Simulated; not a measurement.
# V_Al (site 2) in Al3GaN4 (Pm), charge +1, part 2 of 2

One charge state (+1) of a vacancy in Al3GaN4 (Pm), run in a cell of 96 host atoms with 1 Al taken out.

Plane-wave PAW DFT, PBEsol; relaxation and single points of a defect supercell at fixed charge in a uniform background.

So far: The starting structure; Relaxing the atoms, PBEsol.

In doubt: warnings of the run leave room for a lower electronic state (step 2), so energies may not be the lowest and differences between runs may mislead.

## Step 2: Relaxing the atoms, PBEsol (continued)

Level of this step: plane-wave PAW DFT, PBEsol; relaxation of all atoms of a defect supercell at fixed charge in a uniform background.

Relaxation path:

```csv
step,energy less that of the first step (eV),largest force component (eV/Å)
1,0.0000,1.7945
2,-1.8336,1.0736
3,-2.6505,0.3484
4,-2.6323,0.7458
5,-2.7120,0.0468
6,-2.7130,0.0201
7,-2.7131,0.0087
```

Relaxation step 4 was tried and not accepted.

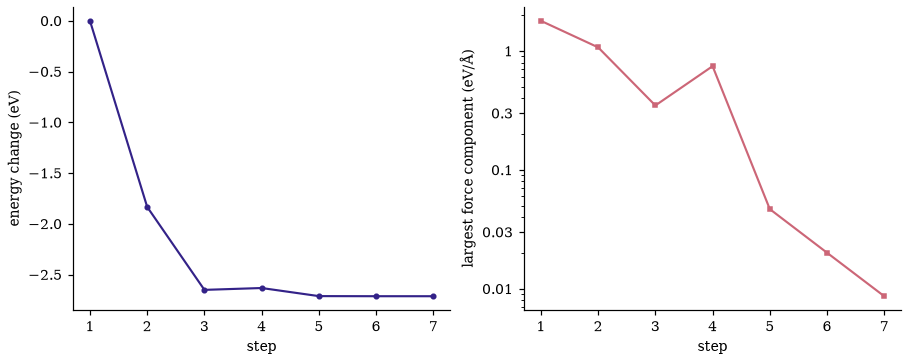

Energy and largest force along the relaxation.

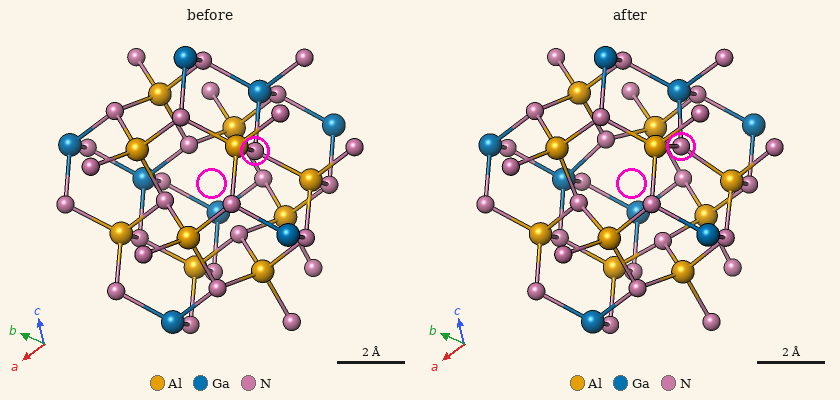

Before and after: the atoms that start within 5 Å of the centre. N48, which moves most, is ringed if it is among them. A ring with no atom in it marks the empty centre.

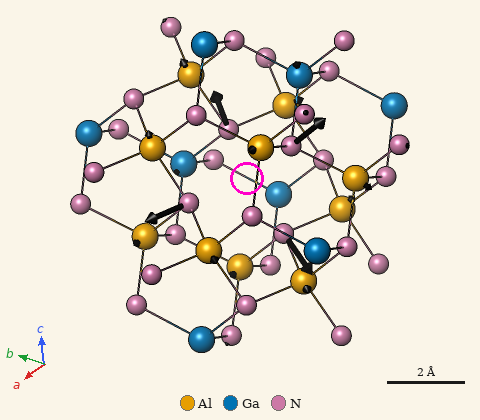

Displacements in the relaxation from the typed sites near the centre, exaggerated, the mean shift taken out; the longest in the cell stands for 0.27 Å. A ring marks the centre wherever it is empty.

The atoms that moved most (Å, from the sites as typed, ahead of the random displacement, the mean shift of all atoms taken out):

```csv
atom,dx,dy,dz,length
N48,-0.272,0.000,0.007,0.272
N92,0.080,-0.001,0.259,0.271
N93,0.078,0.216,-0.129,0.263
N78,0.074,-0.211,-0.125,0.256
Al74,-0.022,-0.048,0.026,0.059
Al90,-0.021,0.047,0.026,0.058
Al82,-0.020,-0.005,-0.049,0.053
Al66,-0.021,0.006,-0.046,0.051
```

The largest force component ends at 0.0087 eV/Å, within the tolerance of 0.02 eV/Å. The energy fell by 2.71 eV, counted from the randomly displaced start.

The atoms nearest to the centre after the run:

```csv
atom,distance (Å)
N78,2.155
N92,2.167
N93,2.171
N48,2.176
Ga91,3.117
Ga44,3.130
Al73,3.131
Al25,3.132
Al89,3.136
Al41,3.137
N95,3.141
Al75,3.147
Al66,3.148
Al82,3.157
Al59,3.164
Al74,3.187
```

## Step 3: Single point on the relaxed structure

Defect states can disperse in a cell of this size, so the energy is taken again at a 2×2×2 shifted mesh, on the relaxed structure. This run also reports how far each state near the gap is spread, and the spin density at the nuclei.

The sampling is now a 2×2×2 shifted mesh.

The input, qp1_M2.point/input.yaml:

```yaml
crystal:
  checkpoint: "../qp1_M2.relax_smeared.run"
  host: checkpoint
total_charge: 1
basis:
  ecutwfc: 420
  xc_grid: 2
hamiltonian:
  xc: pbesol
kpoints:
  mp_grid: { grid: [2, 2, 2], shift: [0.5, 0.5, 0.5] }
magnetization:
  spin_polarized: true
  initial_magnetization: 2
  spin_locking: { lock_magnetization: hard }
scf:
  occupations: { method: fermi_dirac, width: 0.01 }
  max_iter: 80
output:
  forces: true
  eigenvalues: true
  charged_corrections:
    epsilon: [4.99, 4.79, 4.8]
    static_epsilon: [9.98, 8.63, 8.67]
    defect_position: [0.500544, 0.666667, 0.665846]
  eigenstates: { localisation: true }
  populations: true
  efg: {}
checkpoint:
  read: "../qp1_M2.relax_smeared.run"
  write: "../qp1_M2.point.run"
  compress: false
  write_wavefunctions: false
  write_every: 100000
```

Run with:

```console
dft run input.yaml --threads 8 --pin off --max-ram 14131MiB --backend cpu --events-out ev --progress --plain --runs-dir out
```

Numbers of over 12 decimals in the logs are rounded to 6 here.

Output:

```text
[...]
crystal.checkpoint: the structure is that of <dir>, a `relax` run, at its step 7: its result, under pbesol at a charge of 1 e; 95 atoms read, 0 with a starting moment; crystal.structure_sha256 for this input is
[...]
Crystal: 95 atoms, lattice volume = 1026.364 Å³
Basis set: ecut = 420 eV, 20007 PW (Γ), exchange–correlation on 144×128×150 points (8 copies of the dense FFT grid, shifted against one another)
Bands: 346, of which v1, the nominal top of the filled ones, is band 250 counted from 1 (249 counted from 0)
Symmetry: 1 space group operations
[...]
k-points: 4 of 8 (time reversal used)
[...]
Stability of the state it starts from, as read at its close in the collinear treatment: not read negative (Ritz values of 1 − χ₀K, real part plus size of imaginary part, from 0.88 to 1.2, by its mixing steps under no symmetry); [...]
Starting moments: Σ|m| = 2 μB on 95 of 95 sites; this step starts from the density that it was given
[...]
iter 1 solved again at ethr=4.44e-7 eV; its pass at ethr=3.10e-3 eV (dr2=2.22e-3 eV) is discarded
[...]
SCF iter   8: F=-81561.682260 eV  HF=-81561.682260 eV  |F-HF|=1.05e-8  |Δ(HF+E_count)|=   3.16e-8  Δρ=7.04e-7 (↑6.80e-7 ↓7.04e-7)  dr2=2.02e-8  dr2_m=6.95e-10  M=2.000 μB ∫|m|=3.806 μB  ethr=1.13e-11  ⟨swp⟩=3.0  Hψ=6331  notcnv=0
SCF 1 converged in 8 iterations: F = -81561.682260 eV  dr2 = 2.02e-8
[...]
SCF converged after 8 iterations
[...]
Magnetization: 2.0000 μB (251.0000 up, 249.0000 down)
Absolute magnetization: 3.8158 μB (∫|ρ↑−ρ↓|, with the PAW one-centre terms)
[...]
Per-site moments (μB) at R_I (Å): [(2.0181259268089743e-5, 0.776318), (-6.388145498224766e-5, 0.781163), (2.0407902080222572e-5, 0.781844), [... 92 left out ...]
Free energy (F): -81561.682260 eV
[...]
Internal energy: -81561.682260 eV  (E = F + TS)
E sigma→0 (E₀):  -81561.682260 eV
Entropy (-TS):   -0.000000 eV (-0.000 meV/atom)
Fermi energy:    7.471669 (↑ 7.575263, ↓ 7.467201) eV
[...]
--- Forces (eV/Å), atoms counted from 1 ---
  atom   1  Al     0.00278481     0.00890481    -0.00680706
  atom   2  Al     0.00040690    -0.00347042     0.00193970
  [... 22 atoms left out ...]
  atom  25  Al     0.01135622    -0.00580852    -0.00236838
  [... 15 atoms left out ...]
  atom  41  Al    -0.00398279     0.00595760    -0.00025553
  [... 2 atoms left out ...]
  atom  44  Ga     0.00195223     0.01363598     0.00248027
  [... 3 atoms left out ...]
  atom  48  N     -0.00662582    -0.00333563     0.00457448
  [... 24 atoms left out ...]
  atom  73  Al     0.02083486     0.01612375     0.01110471
  [... 4 atoms left out ...]
  atom  78  N      0.01912055    -0.00008714    -0.01145454
  [... 10 atoms left out ...]
  atom  89  Al    -0.00340556     0.01387589    -0.01426145
  [... 1 atom left out ...]
  atom  91  Ga    -0.00386505     0.00323201     0.01085050
  atom  92  N      0.00707975     0.00636059    -0.00287422
  atom  93  N     -0.00713418    -0.00615131     0.01178037
  [... 2 atoms left out ...]
  max |Σ_I F_I| component: 8.41e-5 eV/Å
--- PAW observables at the nuclei: V_zz in 10²¹ V/m², potentials from the cell's mean, atoms counted from 1 ---
  [... 48 lines on atoms farther from the defect left out ...]
  atom  25  Al V_zz =    +1.381512   η = 0.1251   by run symmetry: allowed
            electrostatic potential = -1231.740986 V   contact ρ = 10040.183095 e/Å³   contact ρ_s (e/Å³): all electrons +0.124704, valence +0.124164
  [... 30 lines on atoms farther from the defect left out ...]
  atom  41  Al V_zz =    +1.402344   η = 0.1225   by run symmetry: allowed
[...]
atom  44  Ga V_zz =    +4.486887   η = 0.2481   by run symmetry: allowed
[...]
atom  48  N  V_zz =    +9.111014   η = 0.2930   by run symmetry: allowed
[...]
atom  73  Al V_zz =    +0.841144   η = 0.6127   by run symmetry: allowed
[...]
atom  78  N  V_zz =    +9.185450   η = 0.0202   by run symmetry: allowed
[...]
atom  89  Al V_zz =    +0.889667   η = 0.6362   by run symmetry: allowed
[...]
atom  91  Ga V_zz =    +1.529246   η = 0.8979   by run symmetry: allowed
[...]
atom  92  N  V_zz =    +8.604882   η = 0.3131   by run symmetry: allowed
[...]
atom  93  N  V_zz =    +9.225134   η = 0.0217   by run symmetry: allowed
[...]
F Makov-Payne    = n/a  (the rows are of the electrons' constant alone; dft place-levels tells what screens the charge)
[...]
--- Band table (eV; the first three rows and the last of 8) ---
[...]
[... further k-points left out ...]
--- Löwdin populations: 95 sites ---
  site symbol       q [e]    m [muB]
     0     Al      1.9066    -0.0000
     1     Al      1.9028    -0.0004
  [... 22 atoms left out ...]
    24     Al      1.9000     0.0125
  [... 15 atoms left out ...]
    40     Al      1.9000     0.0126
  [... 2 atoms left out ...]
    43     Ga     12.2589     0.0170
  [... 3 atoms left out ...]
    47      N      5.6593    -0.6180
  [... 24 atoms left out ...]
    72     Al      1.8996    -0.0128
  [... 4 atoms left out ...]
    77      N      5.7250     0.7481
  [... 10 atoms left out ...]
    88     Al      1.8993    -0.0128
  [... 1 atom left out ...]
    90     Ga     12.2594    -0.0178
    91      N      5.6507     0.7623
    92      N      5.7234     0.7520
  [... 2 atoms left out ...]
  spilling = 0.005409 (of n_electrons = 500.000000)
```

It took 2.7 min on 8 threads of Arm Neoverse V2, shared host; peak memory 11 GiB.

The column dr2 measures how far the density is from self-consistency, as an energy; F and HF (Harris–Foulkes) agree once it is small.

Under PBEsol at a 2×2×2 shifted mesh the largest force component on this structure is 0.03 eV/Å.

From eigenstates.tsv, first k-point; energies on the run's zero. The participation number counts the atoms that a state is spread over, of 95; bands count from 0.

```csv
spin,band,energy (eV),occupation,participation,largest share on,share
down,243,7.071,1.00,54.7,N47,0.04
down,244,7.077,1.00,42.6,N39,0.06
down,245,7.099,1.00,49.5,N15,0.05
down,246,7.142,1.00,58.1,N94,0.03
down,247,7.276,1.00,58.5,N78,0.03
down,248,7.312,1.00,52.0,N55,0.04
down,249,7.618,0.00,9.6,N93,0.21
down,250,8.039,0.00,5.6,N92,0.34
down,251,8.207,0.00,5.9,N93,0.27
down,252,11.801,0.00,83.3,N15,0.02
down,253,12.314,0.00,84.7,Al34,0.02
up,245,7.023,1.00,50.3,N21,0.04
up,246,7.069,1.00,44.7,N55,0.05
up,247,7.100,1.00,51.9,N15,0.04
up,248,7.124,1.00,50.0,N7,0.04
up,249,7.275,1.00,55.9,N55,0.03
up,250,7.313,1.00,50.1,N55,0.04
up,251,7.827,0.00,3.0,N48,0.56
up,252,11.784,0.00,83.8,N15,0.02
up,253,12.307,0.00,84.8,Al58,0.02
up,254,12.576,0.00,85.2,Ga84,0.02
up,255,12.710,0.00,90.1,Al43,0.02
```

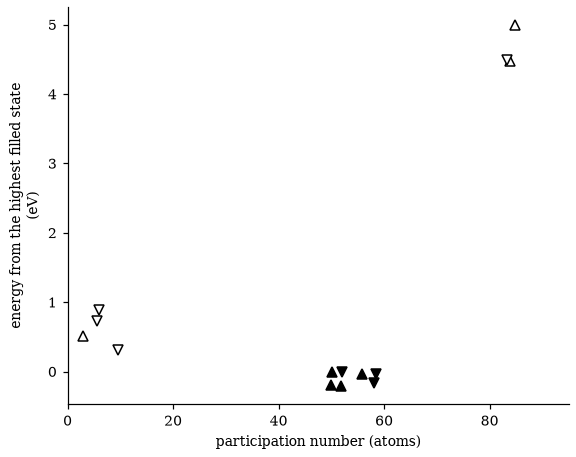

States next to the filling edge at the first k-point: energy against spread. Filled marks are occupied, open marks empty; triangles up and down are the spins.

Under PBEsol at the first k-point of a 2×2×2 shifted mesh, the highest filled state is spin up, spread over 50 of 95 atoms, and the lowest empty one, 0.31 eV above it, is spin down, spread over 10 of 95 atoms.

Löwdin populations of the atoms near the centre, and their excess over far atoms of the same element, which can also hold differences between inequivalent host sites (the log counts sites from 0):

```csv
atom,distance from the centre (Å),electrons,excess
N78,2.15,5.725,-0.209
N92,2.17,5.651,-0.283
N93,2.17,5.723,-0.210
N48,2.18,5.659,-0.274
Ga91,3.12,12.259,-0.011
Ga44,3.13,12.259,-0.012
Al73,3.13,1.900,-0.008
Al25,3.13,1.900,-0.007
```

The largest moments in the atoms' spheres: N92 0.50, N93 0.49, N78 0.49, N48 -0.40, N62 0.08, N45 -0.05 μB.

Isotropic hyperfine couplings from the contact spin densities (Fermi contact term with core polarisation, no dipolar part), the largest:

```csv
atom,isotope,distance from the centre (Å),contact spin density (e/Å³),A (MHz)
Ga91,69Ga,3.12,-0.598,-47.6
Ga44,69Ga,3.13,0.498,39.7
Al89,27Al,3.14,-0.148,-12.8
Al82,27Al,3.16,-0.147,-12.7
Al73,27Al,3.13,-0.147,-12.7
Al90,27Al,3.19,-0.146,-12.6
Al66,27Al,3.15,-0.146,-12.6
Al74,27Al,3.19,-0.146,-12.6
Al59,27Al,3.16,-0.126,-10.9
Al75,27Al,3.15,-0.125,-10.8
```

From the caveats of place-levels on the PBEsol run of this state at a 2×2×2 shifted mesh, each cut to its opening words:

- charge +1 (2 μB): it parts from the run at its places by a charge that spreads by about 2 Å along one vector (1.6 Å or more is wide), by its potential at epsilon [4.99, 4.79, [...]
- charge +1 (2 μB): its displacements don't fall off away from the defect: farther atoms stand 0.01 Å off the host's places

## Step 4: Results

```json
{
 "charge": "+1",
 "total moment": "2.00 μB, locked in the input",
 "energy gained in the first finished relaxation of this state as set up": "2.71 eV, from the randomly displaced start",
 "largest displacement from the ideal sites": "0.27 Å",
 "atoms nearest to the centre": "N 2.15, N 2.17, N 2.17, N 2.18, Ga 3.12, Ga 3.13, Al 3.13, Al 3.13, Al 3.14, Al 3.14, N 3.14, Al 3.15, Al 3.15, Al 3.16 Å",
 "highest filled state at the first k-point": "spin up, spread over 50 of 95 atoms",
 "lowest empty state at the first k-point": "0.31 eV above it, spin down, spread over 10 of 95 atoms",
 "largest moment in an atom's sphere": "0.50 μB on N92; 2 others come within a tenth of that"
}
```

At charge +1 the cell relaxes by 2.71 eV from its start (a figure that depends in part on that start) in its first finished relaxation; after the last one (PBEsol) atoms stand up to 0.27 Å from the ideal sites; at the first k-point the highest filled state is spread over 50 of 95 atoms and the lowest empty one lies 0.31 eV above it. place-levels (PBEsol) holds charge +1 at 2 μB (lowest) and 0 μB (0.47 eV over the lowest), and puts (+1/0) at -0.15 eV above the valence top, with a gap of 3.48 eV. The energy fell by 2.713 eV from the randomly displaced start; against the sites as typed, N48 ends farthest off, by 0.27 Å, once the mean shift is taken out. Against a neutral run at the same places, place-levels reads the difference in charge as wide (2.00 Å where it is widest against the cell, wide from 1.63 Å); the carrier so read can be that of either run. Fixed occupations did not converge here, and a width of 0.01 eV did. What this leaves open: PBEsol makes the gap too small and tends to spread out bound carriers.

[Logs are printed without paths, hosts, clocks, repeated set-up lines and the standing remarks that a program may print on its own settings, such as how far it seeks lower states.]

[Hosts, paths, dates, database ids (printed as entryN), source tags and the programs' standing remarks are cut or masked in the printed files.]

[A defect's name tells the site on which it was built; relaxed atoms can leave that site.]

[For some hosts the program warned that the k-mesh of the response run may be too coarse for force constants and the static dielectric constant; such warnings are not shown here.]
